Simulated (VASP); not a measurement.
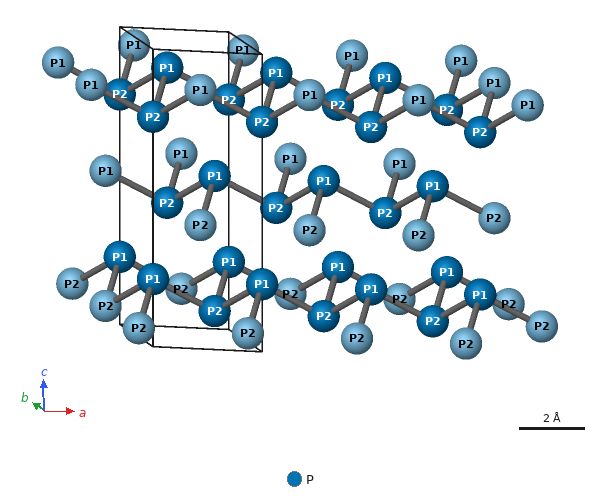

**Figure 1.** The structure as given in the input (ball-and-stick view of the cell 3 times as large as that of the calculation, set on its symmetry axes, repeated 3 × 1 × 1, seen slightly off an axis; neighbours outside the cell are drawn fainter; atoms are numbered from 1 in the order of the input). An atom can appear more than once, as a periodic image. Near neighbours in the periodic cell (some may lie outside the picture): P has 3 P at 2.29 Å.

P: geometry relaxation (part 1 of 3)

The run: geometry relaxation of P (R-3m, 2 atoms in the cell). Method and program: Kohn-Sham DFT of a periodic cell, PBEsol with D3(BJ), VASP PAW PBE potentials, recommended, no spin polarisation (VASP 6.6.1).

The structure derives from a Materials Project entry.

INCAR
```
SYSTEM = P
  ALGO = Normal
  EDIFF = 1E-7
  EDIFFG = -0.002
  ENCUT = 250
  GGA = PS
  IBRION = 2
  ISIF = 3
  ISMEAR = 0
  IVDW = 12
  LASPH = .TRUE.
  LCHARG = .FALSE.
  LREAL = .FALSE.
  LWAVE = .FALSE.
  NELM = 100
  NSW = 80
  PREC = Accurate
  PSTRESS = 60.0
  SIGMA = 0.02
```

KPOINTS
```
k-points
0
G
  12 12 12
  0 0 0
```

POSCAR
```
P
1.0
    1.7257251800      0.9963479000      3.1296800100
   -1.7257251800      0.9963479000      3.1296800100
    0.0000000000     -1.9926957900      3.1296800100
P
2
Direct
    0.2270802500      0.2270802500      0.2270802500
    0.7729197500      0.7729197500      0.7729197500
```

Command:
```bash
cat potpaw_PBE.64/P/POTCAR > POTCAR
mpirun -np 1 vasp_std > vasp.out
```

OSZICAR
```
N       E                     dE             d eps       ncg     rms          rms(c)
DAV:   1     0.912346151086E+01    0.91235E+01   -0.31158E+03  3524   0.531E+02
DAV:   2    -0.110294724972E+02   -0.20153E+02   -0.19271E+02  5184   0.942E+01
DAV:   3    -0.115737497883E+02   -0.54428E+00   -0.53632E+00  4078   0.158E+01
DAV:   4    -0.115769285185E+02   -0.31787E-02   -0.31768E-02  4926   0.130E+00
DAV:   5    -0.115769387968E+02   -0.10278E-04   -0.10273E-04  4181   0.529E-02    0.729E+00
DAV:   6    -0.115428480769E+02    0.34091E-01   -0.92229E-03  4016   0.653E-01    0.431E+00
DAV:   7    -0.115247109214E+02    0.18137E-01   -0.18470E-02  3705   0.982E-01    0.774E-02
DAV:   8    -0.115247675108E+02   -0.56589E-04   -0.77492E-04  3993   0.233E-01    0.481E-02
DAV:   9    -0.115247783254E+02   -0.10815E-04   -0.26173E-05  4671   0.394E-02    0.297E-02
DAV:  10    -0.115247815752E+02   -0.32498E-05   -0.37279E-06  3885   0.144E-02    0.594E-03
DAV:  11    -0.115247818081E+02   -0.23292E-06   -0.48138E-07  3966   0.586E-03    0.122E-03
DAV:  12    -0.115247818712E+02   -0.63049E-07   -0.85550E-08  1917   0.200E-03
   1 F= -.11015705E+02 E0= -.11015677E+02  d E =-.110157E+02
       N       E                     dE             d eps       ncg     rms          rms(c)
DAV:   1    -0.117928076585E+02   -0.26803E+00   -0.15821E+01  4152   0.255E+01    0.479E+00
DAV:   2    -0.114679094593E+02    0.32490E+00   -0.33638E-01  3888   0.428E+00    0.246E+00
DAV:   3    -0.113287619771E+02    0.13915E+00   -0.29383E-01  4013   0.336E+00    0.968E-01
DAV:   4    -0.113285518130E+02    0.21016E-03   -0.19205E-03  4505   0.398E-01    0.754E-01
DAV:   5    -0.113279585059E+02    0.59331E-03   -0.45652E-04  3966   0.155E-01    0.590E-02
DAV:   6    -0.113279556789E+02    0.28270E-05   -0.22504E-05  4140   0.395E-02    0.217E-02
DAV:   7    -0.113279556032E+02    0.75696E-07   -0.20020E-06  4500   0.951E-03    0.833E-03
DAV:   8    -0.113279557756E+02   -0.17239E-06   -0.19077E-07  3264   0.354E-03    0.249E-03
DAV:   9    -0.113279557399E+02    0.35743E-07   -0.12751E-08  1845   0.823E-04
   2 F= -.11163183E+02 E0= -.11163146E+02  d E =-.147478E+00
       N       E                     dE             d eps       ncg     rms          rms(c)
DAV:   1    -0.114749088740E+02   -0.14695E+00   -0.10015E+00  4177   0.614E+00    0.115E+00
DAV:   2    -0.114536208023E+02    0.21288E-01   -0.21674E-02  3796   0.111E+00    0.638E-01
DAV:   3    -0.114445325335E+02    0.90883E-02   -0.19843E-02  4098   0.863E-01    0.171E-01
DAV:   4    -0.114445075436E+02    0.24990E-04   -0.13025E-04  4318   0.101E-01    0.120E-01
DAV:   5    -0.114444658949E+02    0.41649E-04   -0.89661E-06  4120   0.236E-02    0.417E-03
DAV:   6    -0.114444657514E+02    0.14346E-06   -0.26823E-07  4392   0.415E-03    0.238E-03
DAV:   7    -0.114444658452E+02   -0.93801E-07   -0.23771E-08  2029   0.109E-03
   3 F= -.11188821E+02 E0= -.11188801E+02  d E =-.173116E+00
       N       E                     dE             d eps       ncg     rms          rms(c)
DAV:   1    -0.114818607638E+02   -0.37395E-01   -0.58793E+00  3466   0.150E+01    0.145E+00
DAV:   2    -0.114779071945E+02    0.39536E-02   -0.20121E-01  4328   0.394E+00    0.495E-01
DAV:   3    -0.114685008647E+02    0.94063E-02   -0.22028E-02  4214   0.975E-01    0.175E-01
DAV:   4    -0.114683051446E+02    0.19572E-03   -0.17368E-03  4399   0.321E-01    0.185E-01
DAV:   5    -0.114682792099E+02    0.25935E-04   -0.65797E-05  4411   0.617E-02    0.831E-02
DAV:   6    -0.114682800097E+02   -0.79984E-06   -0.18218E-05  4386   0.312E-02    0.128E-02
DAV:   7    -0.114682806440E+02   -0.63428E-06   -0.12605E-06  3800   0.872E-03    0.403E-03
DAV:   8    -0.114682806163E+02    0.27729E-07   -0.88803E-08  2095   0.205E-03
   4 F= -.11277658E+02 E0= -.11277568E+02  d E =-.888371E-01
       N       E                     dE             d eps       ncg     rms          rms(c)
DAV:   1    -0.114638939410E+02    0.43867E-02   -0.63515E+00  3618   0.157E+01    0.165E+00
DAV:   2    -0.114603888913E+02    0.35050E-02   -0.21659E-01  4427   0.410E+00    0.547E-01
DAV:   3    -0.114502149488E+02    0.10174E-01   -0.21806E-02  4296   0.976E-01    0.211E-01
DAV:   4    -0.114499067476E+02    0.30820E-03   -0.17946E-03  4536   0.323E-01    0.212E-01
DAV:   5    -0.114498646550E+02    0.42093E-04   -0.11924E-04  4588   0.785E-02    0.726E-02
DAV:   6    -0.114498655672E+02   -0.91224E-06   -0.15751E-05  3971   0.318E-02    0.168E-02
DAV:   7    -0.114498660675E+02   -0.50025E-06   -0.59612E-07  4308   0.560E-03    0.326E-03
DAV:   8    -0.114498661327E+02   -0.65179E-07   -0.15822E-07  2389   0.271E-03
   5 F= -.11329961E+02 E0= -.11329916E+02  d E =-.141140E+00
       N       E                     dE             d eps       ncg     rms          rms(c)
DAV:   1    -0.112693741772E+02    0.18049E+00   -0.23988E+01  4069   0.309E+01    0.400E+00
DAV:   2    -0.112594007072E+02    0.99735E-02   -0.73474E-01  4578   0.765E+00    0.121E+00
DAV:   3    -0.112269380119E+02    0.32463E-01   -0.62893E-02  4585   0.168E+00    0.373E-01
DAV:   4    -0.112252244038E+02    0.17136E-02   -0.66235E-03  4363   0.612E-01    0.364E-01
DAV:   5    -0.112250338712E+02    0.19053E-03   -0.52172E-04  4603   0.166E-01    0.103E-01
DAV:   6    -0.112250281704E+02    0.57007E-05   -0.61645E-05  4123   0.664E-02    0.378E-02
DAV:   7    -0.112250286403E+02   -0.46982E-06   -0.17853E-06  4515   0.115E-02    0.136E-02
DAV:   8    -0.112250290332E+02   -0.39297E-06   -0.26355E-07  3935   0.357E-03    0.230E-03
DAV:   9    -0.112250289193E+02    0.11392E-06   -0.20017E-08  2057   0.120E-03    0.397E-04
DAV:  10    -0.112250289146E+02    0.47139E-08   -0.96043E-10  1988   0.305E-04
   6 F= -.11254420E+02 E0= -.11254334E+02  d E =-.655996E-01
       N       E                     dE             d eps       ncg     rms          rms(c)
DAV:   1    -0.114243410481E+02   -0.19931E+00   -0.11755E+01  4137   0.217E+01    0.225E+00
DAV:   2    -0.114316199120E+02   -0.72789E-02   -0.36978E-01  4709   0.528E+00    0.110E+00
DAV:   3    -0.114177589472E+02    0.13861E-01   -0.19030E-02  4238   0.917E-01    0.215E-01
DAV:   4    -0.114170545293E+02    0.70442E-03   -0.16121E-03  4920   0.281E-01    0.164E-01
DAV:   5    -0.114170151032E+02    0.39426E-04   -0.91235E-05  4551   0.698E-02    0.393E-02
DAV:   6    -0.114170127336E+02    0.23695E-05   -0.78563E-06  4034   0.248E-02    0.116E-02
DAV:   7    -0.114170120930E+02    0.64059E-06   -0.25968E-07  4366   0.368E-03    0.396E-03
DAV:   8    -0.114170121187E+02   -0.25623E-07   -0.19047E-07  2650   0.300E-03
   7 F= -.11339659E+02 E0= -.11339549E+02  d E =-.150838E+00
       N       E                     dE             d eps       ncg     rms          rms(c)
DAV:   1    -0.115689058039E+02   -0.15189E+00   -0.20613E+00  4326   0.920E+00    0.151E+00
DAV:   2    -0.115422583625E+02    0.26647E-01   -0.48645E-02  4138   0.184E+00    0.908E-01
DAV:   3    -0.115280418615E+02    0.14217E-01   -0.26901E-02  4038   0.103E+00    0.210E-01
DAV:   4    -0.115280109543E+02    0.30907E-04   -0.15346E-04  4756   0.110E-01    0.148E-01
DAV:   5    -0.115279643811E+02    0.46573E-04   -0.10465E-05  4138   0.253E-02    0.560E-03
DAV:   6    -0.115279649836E+02   -0.60255E-06   -0.28106E-07  4415   0.428E-03    0.304E-03
DAV:   7    -0.115279650242E+02   -0.40527E-07   -0.22220E-08  2330   0.108E-03
   8 F= -.11330469E+02 E0= -.11330430E+02  d E =0.918987E-02
       N       E                     dE             d eps       ncg     rms          rms(c)
DAV:   1    -0.114939384625E+02    0.34027E-01   -0.72803E-01  4363   0.557E+00    0.916E-01
DAV:   2    -0.114844931216E+02    0.94453E-02   -0.16068E-02  4066   0.105E+00    0.524E-01
DAV:   3    -0.114796145385E+02    0.48786E-02   -0.90794E-03  4127   0.605E-01    0.149E-01
DAV:   4    -0.114796093139E+02    0.52245E-05   -0.49516E-05  4768   0.635E-02    0.108E-01
DAV:   5    -0.114796045832E+02    0.47307E-05   -0.63864E-06  4051   0.189E-02    0.808E-03
DAV:   6    -0.114796037222E+02    0.86096E-06   -0.29276E-07  4046   0.440E-03    0.249E-03
DAV:   7    -0.114796037570E+02   -0.34795E-07   -0.23106E-08  2112   0.114E-03
   9 F= -.11351973E+02 E0= -.11351885E+02  d E =-.123141E-01
       N       E                     dE             d eps       ncg     rms          rms(c)
DAV:   1    -0.114806093319E+02   -0.10056E-02   -0.14682E-04  4401   0.788E-02    0.134E-02
DAV:   2    -0.114806074645E+02    0.18673E-05   -0.32270E-06  3964   0.151E-02    0.794E-03
DAV:   3    -0.114806063432E+02    0.11214E-05   -0.17808E-06  4250   0.847E-03    0.195E-03
DAV:   4    -0.114806062819E+02    0.61247E-07   -0.90187E-09  1957   0.878E-04
  10 F= -.11351975E+02 E0= -.11351889E+02  d E =-.123159E-01
       N       E                     dE             d eps       ncg     rms          rms(c)
DAV:   1    -0.114788579678E+02    0.17484E-02   -0.36268E-02  4119   0.117E+00    0.101E-01
DAV:   2    -0.114788839540E+02   -0.25986E-04   -0.81303E-04  4155   0.240E-01    0.471E-02
DAV:   3    -0.114788637346E+02    0.20219E-04   -0.55121E-05  4623   0.506E-02    0.144E-02
DAV:   4    -0.114788640978E+02   -0.36319E-06   -0.60963E-06  4227   0.195E-02    0.628E-03
DAV:   5    -0.114788642682E+02   -0.17038E-06   -0.50979E-07  4317   0.511E-03    0.227E-03
DAV:   6    -0.114788643302E+02   -0.62085E-07   -0.51134E-08  1979   0.188E-03
  11 F= -.11352666E+02 E0= -.11352615E+02  d E =-.690819E-03
       N       E                     dE             d eps       ncg     rms          rms(c)
DAV:   1    -0.114790158993E+02   -0.15163E-03   -0.13167E-04  4123   0.704E-02    0.612E-03
DAV:   2    -0.114790159883E+02   -0.89043E-07   -0.28268E-06  4109   0.144E-02    0.275E-03
DAV:   3    -0.114790159076E+02    0.80751E-07   -0.19327E-07  4330   0.300E-03
  12 F= -.11352669E+02 E0= -.11352620E+02  d E =-.694162E-03
       N       E                     dE             d eps       ncg     rms          rms(c)
DAV:   1    -0.114790622512E+02   -0.46263E-04   -0.12735E-05  4208   0.219E-02    0.196E-03
DAV:   2    -0.114790622583E+02   -0.71929E-08   -0.25724E-07  4081   0.435E-03
  13 F= -.11352669E+02 E0= -.11352620E+02  d E =-.694108E-03
       N       E                     dE             d eps       ncg     rms          rms(c)
DAV:   1    -0.114760752958E+02    0.29870E-02   -0.10579E-03  4451   0.211E-01    0.418E-02
DAV:   2    -0.114760574555E+02    0.17840E-04   -0.17961E-05  4045   0.337E-02    0.227E-02
DAV:   3    -0.114760494254E+02    0.80301E-05   -0.16080E-05  4165   0.254E-02    0.625E-03
DAV:   4    -0.114760495724E+02   -0.14698E-06   -0.78003E-08  3824   0.249E-03    0.449E-03
DAV:   5    -0.114760499361E+02   -0.36369E-06   -0.96374E-09  1847   0.777E-04    0.430E-04
DAV:   6    -0.114760499123E+02    0.23772E-07   -0.55950E-10  1769   0.216E-04
  14 F= -.11352666E+02 E0= -.11352618E+02  d E =0.280199E-05
       N       E                     dE             d eps       ncg     rms          rms(c)
DAV:   1    -0.114776455548E+02   -0.15956E-02   -0.28944E-04  4450   0.110E-01    0.219E-02
DAV:   2    -0.114776405701E+02    0.49847E-05   -0.49436E-06  4039   0.177E-02    0.119E-02
DAV:   3    -0.114776379797E+02    0.25904E-05   -0.44281E-06  4158   0.133E-02    0.327E-03
DAV:   4    -0.114776378969E+02    0.82819E-07   -0.20700E-08  2328   0.131E-03
  15 F= -.11352677E+02 E0= -.11352629E+02  d E =-.861158E-05
```

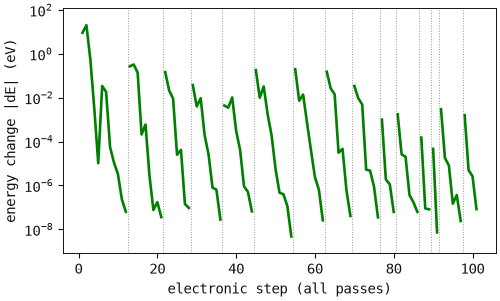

**Figure 2.** Convergence of the self-consistent field: energy change |dE| against the electronic step. Each stretch between dotted lines is the SCF of one geometry step of a relaxation. The 15 ionic steps take 2 to 12 electronic steps each. The density is held fixed in the first few steps, and dE rises again when its update begins.

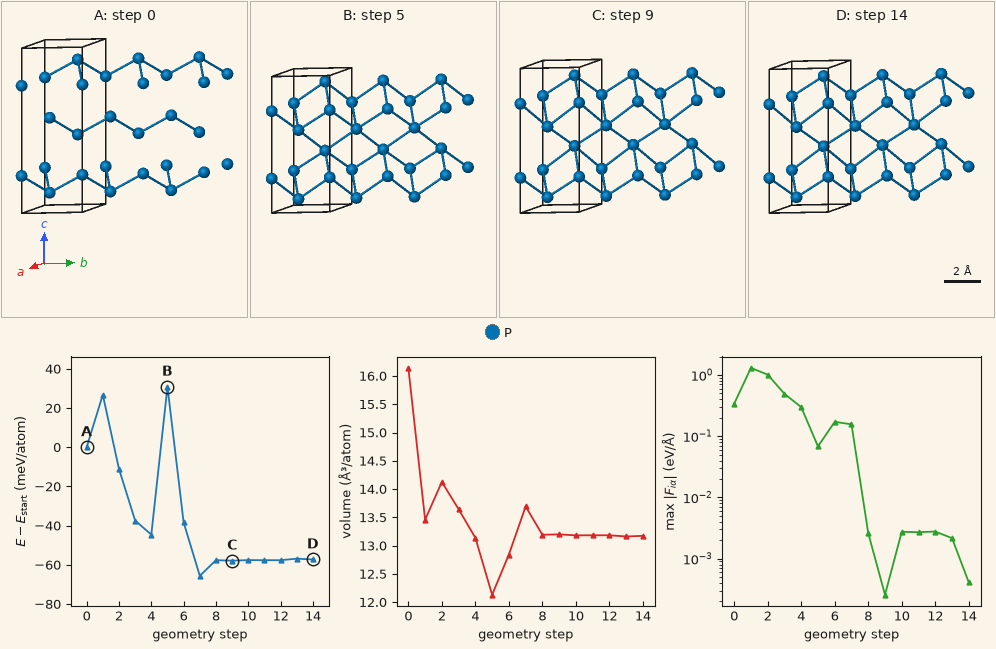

**Figure 3.** Frames of the relaxation (ball-and-stick view of the cell 3 times as large as that of the calculation, set on its symmetry axes, repeated 1 × 3 × 1, seen slightly off an axis) above the curves, on which the letters mark them (steps are counted from 0).

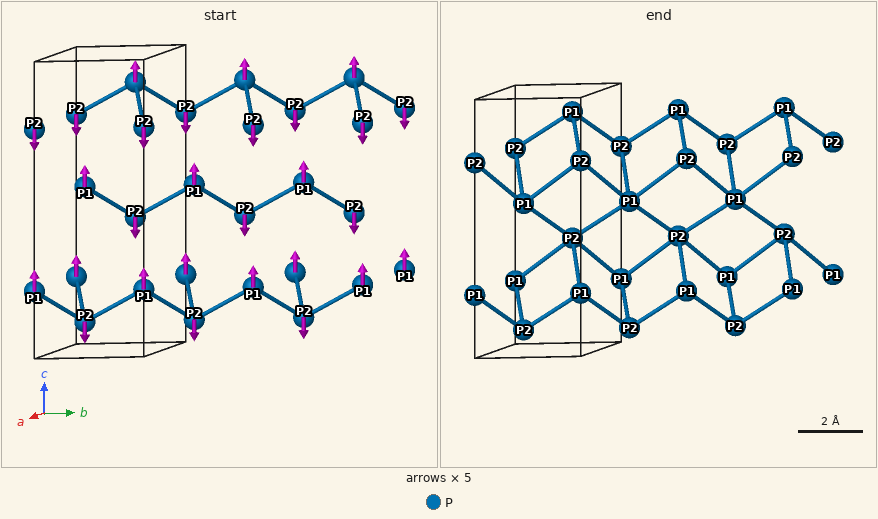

**Figure 4.** Before (left) and after (right) the relaxation, at one scale (ball-and-stick view of the cell 3 times as large as that of the calculation, set on its symmetry axes, repeated 1 × 3 × 1, seen slightly off an axis). The pink arrows give the displacements (without the part carried along by the change of the cell), magnified 5 times. After 14 geometry steps the energy has fallen by 57.3 meV per atom. The largest force component goes from 0.34 to 0.00041 eV/Å. The largest moves relative to the cell, 0.14 Å, are those of P1 and P2. The drawn cell changes as follows: a = b 3.451 → 3.341 Å (−3.2 %), c 9.389 → 8.178 Å (−12.9 %); the volume changes by −18.4 %. Among the contacts that change: P1–P2 2.820 → 2.419 Å. Among the angles that change: P2–P1–P2 97.6° → 92.8°. The space group stays R-3m (No. 166). (Atoms are counted from 1 in the order of the input.)

Parts of OUTCAR
```
SYSTEM = P
   EDIFF = 1E-7
   EDIFFG = -0.002
   ENCUT = 250
   GGA = PS
   IBRION = 2
   ISIF = 3
   ISMEAR = 0
   IVDW = 12
   LASPH = .TRUE.
   LREAL = .FALSE.
   NELM = 100
   NSW = 80
   PREC = Accurate
   PSTRESS = 60.0
 IVDW          = 12
 VDW_S6        =  1.00000000  s6, scaling of the dipole-dipole dispersion
 VDW_S8        =  2.94910002  s8, scaling of the dipole-quadrupole dispersion
 VDW_A1        =  0.44659999  a1, scaling of the critical radii
 VDW_A2        =  6.17420006  a2, offset of the critical radii
 VDW_RADIUS    = 50.20216178  two-body interaction cutoff (in Angstroms)
 VDW_CNRADIUS  = 21.16708996  CN, coordination number cutoff (in Angstroms)

 ion  position               nearest neighbor table
   1  0.227  0.227  0.227-   2 2.29   2 2.29   2 2.29   2 2.82   2 2.82   2 2.82
   2  0.773  0.773  0.773-   1 2.29   1 2.29   1 2.29   1 2.82   1 2.82   1 2.82

  LATTYP: Found a trigonal (rhomboedric) cell.
 ALAT       =     3.7102201417
 COS(alpha) =     0.5673129373

  Lattice vectors:

 A1 = (   1.7257251800,   0.9963479000,   3.1296800100)
 A2 = (  -1.7257251800,   0.9963479000,   3.1296800100)
 A3 = (   0.0000000000,  -1.9926957900,   3.1296800100)

Analysis of symmetry for initial positions (statically):
=====================================================================
 Subroutine PRICEL returns:
 Original cell was already a primitive cell.
```

Timing: the PBEsol+D3(BJ) cell relaxation behind this (2 atoms in its input) took 2.1 min on one MPI rank of AMD EPYC 7R13 (Zen 3). The host was shared with other jobs.
